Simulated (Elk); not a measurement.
**Cost against accuracy in the optics of CdSe (Cadmoselite)**

Aim: to see which settings the spectrum of CdSe (Cadmoselite) depends on, and what each costs. The cell comes from an older database entry, whose edges can differ from later determinations, mostly by under a per cent.

Calculated with Elk 11.2.3 (patched build); DFT, PBE, all-electron APW+lo, Dirac cores, scalar-relativistic bands, independent-particle optical response without local fields.

The database entry behind the starting cell differs from later determinations by our own check (inner coordinate of an old entry), so it need not match the best structure at ambient conditions.

**1. Starting point**

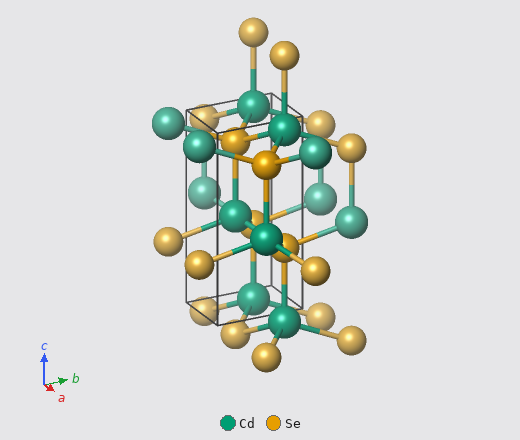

The cell as given, slightly off an axis (cadmium teal, selenium orange). 2×1×1 cells are drawn. Some periodic images of atoms are drawn too.

**2. Ground state**

First the ground state: is it a metal or has it a gap?

This step: DFT, PBE, all-electron APW+lo, Dirac cores, scalar-relativistic bands, ground state (Elk 11.2.3 (patched build)).

elk.in

```
tasks
  0
  120

xctype
  20

nempty
  14

lorbcnd
  .true.

rgkmax
  7.0

swidth
  0.0018375

maxscl
  100

epsengy
  1e-05

sppath
  './'

avec
  8.125822335920 0.000000000000 0.000000000000
  -4.062911167960 7.037168569546 0.000000000000
  0.000000000000 0.000000000000 13.265877394873

atoms
  2
  'Cd.in'
  2
  0.666666666667 0.333333333333 0.500000000000   0.000 0.000 0.000
  0.333333333333 0.666666666667 0.000000000000   0.000 0.000 0.000
  'Se.in'
  2
  0.666666666667 0.333333333333 0.885000000000   0.000 0.000 0.000
  0.333333333333 0.666666666667 0.385000000000   0.000 0.000 0.000

ngridk
  9 9 5
```

On the command line:

```sh
$ OMP_NUM_THREADS=4 elk
```

Numbers of over 12 decimals in the logs are rounded to 6 here.

What it wrote:

```text
┌─────────────────────────┐
│ Elk code version 11.2.3 │
└─────────────────────────┘

All units are atomic (Hartree, Bohr, etc.)

┌─────────────────────────────────────────────────┐
│ Ground-state run starting from atomic densities │
└─────────────────────────────────────────────────┘

Lattice vectors :
   8.125822336       0.000000000       0.000000000
  -4.062911168       7.037168570       0.000000000
   0.000000000       0.000000000       13.26587739

Reciprocal lattice vectors :
  0.7732368550      0.4464285064      -0.000000000
[...]
muffin-tins (core leakage)
  species : 1 (Cd)
[...]
species : 2 (Se)
   atom 1                    :    32.37469322     (  0.8421362048E-04)
   atom 2                    :    32.37469322     (  0.8421362048E-04)
 total in muffin-tins        :    157.7993436
 total calculated charge     :    163.9986938
 total charge                :    164.0000000
 error                       :   0.1306228244E-02

┌──────────────────────────────┐
│ Self-consistent loop stopped │
└──────────────────────────────┘

Warning : core states of species 1 leak from the muffin-tin :   0.3371663610E-03

Wrote STATE.OUT
[key lines of the parts left out:]
total energy                :     -16052.584936182
```

The job ended after 83 s (4 threads of Arm Neoverse V2, shared host; peak memory 0.25 GiB; 5.3 min of CPU time).

This step gave:

| Property | Result |
| --- | --- |
| total energy | -16053 Ha |
| Fermi energy | 3.113 eV |
| DOS at the Fermi level | 5.01e-4 states/eV/cell |
| gap on the k-mesh | 0.6877 eV |
| direct gap on the mesh | 0.6877 eV |

There is a gap, 0.69 eV on this mesh (points off the mesh can give less), so no carriers' term is needed.

**3. Independent particles**

The spectrum is a sum over vertical transitions between filled and empty bands at the fixed density, so many empty bands are needed.

This step: DFT, PBE, all-electron APW+lo, Dirac cores, scalar-relativistic bands, independent-particle optical response without local fields (Elk 11.2.3 (patched build)).

Changes to elk.in since step 2:

```diff
@@ -1,4 +1,7 @@
 tasks
-  0
-  120
+  121
+
+optcomp
+  1 1
+  3 3
 
@@ -17,9 +20,7 @@
 swidth
-  0.0018375
+  0.0036749
 
-maxscl
-  100
-
-epsengy
-  1e-05
+wplot
+  400 100 0
+  0.0 0.80849
```

On the command line:

```sh
$ OMP_NUM_THREADS=4 elk
```

What it wrote:

```text
┌─────────────────────────────────┐
│ Elk code version 11.2.3 started │
└─────────────────────────────────┘

Info(readinput): the functional depends on the density's gradient
 muffin-tin radial points multiplied by    2.00000
 (not where nrmtscf is given)

┌────────────────────┐
│ Current task : 121 │
└────────────────────┘
Info(checkmt): changed muffin-tin radius of species 1 (Cd) from   2.6000 to   2.5393
Info(checkmt): changed muffin-tin radius of species 2 (Se) from   2.4000 to   2.3440

Info(findsymcrys): atomic basis shift (lattice) :
  0.3333333333      0.6666666667      0.5000000000
See GEOMETRY.OUT for new atomic positions

Info(dielectric):
 dielectric tensor written to EPSILON_ij.OUT
 optical conductivity written to SIGMA_ij.OUT
 for components
  i = 1, j = 1
  i = 3, j = 3

┌──────────────────┐
│ Elk code stopped │
└──────────────────┘
```

The job ended after 5 s (4 threads; peak memory 0.05 GiB).

Numbers from this step:

- electronic dielectric constant ε∞, mean over x, y and z (by symmetry where fewer were run): 9.041

The Im ε has structure finer than the step of the table below, so its rows give means over 1 eV, whole bins alone (the curve runs from 0 to 21.9 eV). Peaks (eV: height): E ∥ x 0.7: 5.68, 1.6: 4.03, 3.0: 5.37, 3.9: 7.96, 4.5: 10.4, 5.1: 7.84, 6.2: 9.70; E ∥ z 0.7: 6.16, 1.6: 5.35, 3.6: 10.0, 4.1: 13.2, 5.1: 6.36, 6.2: 9.96, 7.6: 6.76.

Sum at mesh points, not converged in k; values under the direct gap are tails of Lorentzian lines. The Im ε by photon energy; means over each step:

```tsv
photon energy (eV)	E ∥ x	E ∥ z
1	1.90	2.00
2	2.31	2.28
3	3.88	3.18
4	7.09	8.99
5	7.03	5.87
6	7.90	7.61
7	6.67	5.91
8	4.08	4.18
9	2.26	2.38
10	1.56	1.64
11	1.40	1.26
12	0.857	0.917
13	0.838	0.812
14	0.826	0.934
15	0.677	0.673
16	0.563	0.566
17	0.497	0.477
18	0.434	0.401
19	0.443	0.449
20	0.423	0.472
21	0.420	0.472
```

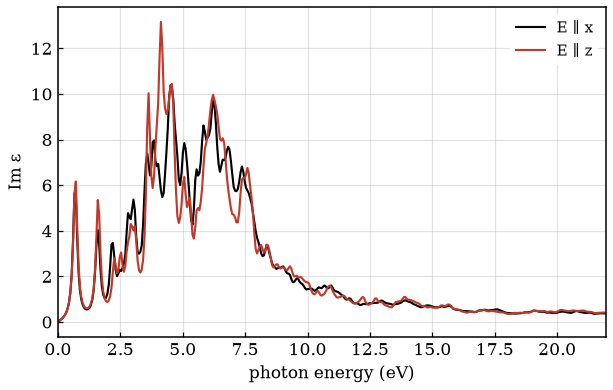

Im ε against photon energy.

**4. RPA with local fields**

Local fields let the induced charge screen the field inside the cell, which as a rule lowers ε, most along directions where the density is uneven.

This step: DFT, PBE, all-electron APW+lo, Dirac cores, scalar-relativistic bands, RPA, optical limit (Elk 11.2.3 (patched build)).

Changes to elk.in since step 3:

```diff
@@ -1,3 +1,9 @@
 tasks
-  121
+  320
+
+fxctype
+  1
+
+gmaxrf
+  2.2
```

On the command line:

```sh
$ OMP_NUM_THREADS=4 elk
```

What it wrote:

```text
┌─────────────────────────────────┐
│ Elk code version 11.2.3 started │
└─────────────────────────────────┘

Info(readinput): the functional depends on the density's gradient
 muffin-tin radial points multiplied by    2.00000
 (not where nrmtscf is given)

┌────────────────────┐
│ Current task : 320 │
└────────────────────┘
Info(checkmt): changed muffin-tin radius of species 1 (Cd) from   2.6000 to   2.5393
Info(checkmt): changed muffin-tin radius of species 2 (Se) from   2.4000 to   2.3440

Info(findsymcrys): atomic basis shift (lattice) :
  0.3333333333      0.6666666667      0.5000000000
See GEOMETRY.OUT for new atomic positions
```

Run time: 18 min. Hardware: 4 threads; peak memory 0.22 GiB.

The run was cut off at its time limit.

**5. ALDA kernel**

ALDA on top of RPA lets exchange and correlation respond too.

This step: DFT, PBE, all-electron APW+lo, Dirac cores, scalar-relativistic bands, linear-response TDDFT with the ALDA kernel, optical limit (Elk 11.2.3 (patched build)).

Changes to elk.in since step 4:

```diff
@@ -4,3 +4,3 @@
 fxctype
-  1
+  3
```

On the command line:

```sh
$ OMP_NUM_THREADS=4 elk
```

What it wrote:

```text
┌─────────────────────────────────┐
│ Elk code version 11.2.3 started │
└─────────────────────────────────┘

Info(readinput): the functional depends on the density's gradient
 muffin-tin radial points multiplied by    2.00000
 (not where nrmtscf is given)

Info(elk): several copies of Elk may be running in this path
(this could be intentional, or result from a previous crash,
 or arise from an incorrect MPI compilation)

┌────────────────────┐
│ Current task : 320 │
└────────────────────┘
Info(checkmt): changed muffin-tin radius of species 1 (Cd) from   2.6000 to   2.5393
Info(checkmt): changed muffin-tin radius of species 2 (Se) from   2.4000 to   2.3440

Info(findsymcrys): atomic basis shift (lattice) :
  0.3333333333      0.6666666667      0.5000000000
See GEOMETRY.OUT for new atomic positions
```

Wall time 18 min (4 threads); peak memory 0.22 GiB.

The run was cut off at its time limit.

**6. Loss at finite momentum**

The inverse dielectric function at finite momentum is what electrons and inelastic X-rays measure.

This step: DFT, PBE, all-electron APW+lo, Dirac cores, scalar-relativistic bands, RPA, finite momentum transfer (Elk 11.2.3 (patched build)).

Changes to elk.in since step 5:

```diff
@@ -4,3 +4,3 @@
 fxctype
-  3
+  1
 
@@ -9,5 +9,4 @@
 
-optcomp
-  1 1
-  3 3
+vecql
+  0.222222222222 0.000000000000 0.000000000000
 
@@ -30,3 +29,3 @@
   400 100 0
-  0.0 0.80849
+  0.0 1.10248
```

On the command line:

```sh
$ OMP_NUM_THREADS=4 elk
```

What it wrote:

```text
┌─────────────────────────────────┐
│ Elk code version 11.2.3 started │
└─────────────────────────────────┘

Info(readinput): the functional depends on the density's gradient
 muffin-tin radial points multiplied by    2.00000
 (not where nrmtscf is given)

┌────────────────────┐
│ Current task : 320 │
└────────────────────┘
Info(checkmt): changed muffin-tin radius of species 1 (Cd) from   2.6000 to   2.5393
Info(checkmt): changed muffin-tin radius of species 2 (Se) from   2.4000 to   2.3440

Info(findsymcrys): atomic basis shift (lattice) :
  0.3333333333      0.6666666667      0.5000000000
See GEOMETRY.OUT for new atomic positions
```

It took 18 min on 4 threads; peak memory 0.22 GiB.

The run was cut off at its time limit.

**7. Results**

```
electronic dielectric constant ε∞, mean over x, y and z (by symmetry where fewer were run) (independent particles) : 9.04
```

In words: On the mesh the gap is 0.69 eV and the least direct gap 0.69 eV. Excitons and phonon-assisted transitions are missing, and so are local fields; PBE gaps are as a rule too small, which pulls the onset down and ε∞ up. In the base run the sum runs over mesh points 0.19 Å⁻¹ apart with no interpolation, so peaks are partly noise of the mesh; over so small a direct gap single mesh points weigh heavily, so ε∞, n and their changes from run to run can be far off. Besides steps told in other documents, this task had 3 steps that ran out of time; those not told in a step above aren't shown.

[Machine, clock and banner lines and Python warnings are left out of the logs.]

[Logs are printed without paths, hosts, clocks, repeated set-up lines and the standing remarks that a program may print on its own settings, such as how far it seeks lower states.]

[Hosts, paths, dates, database ids (printed as entryN), source tags and the programs' standing remarks are cut or masked in the printed files.]
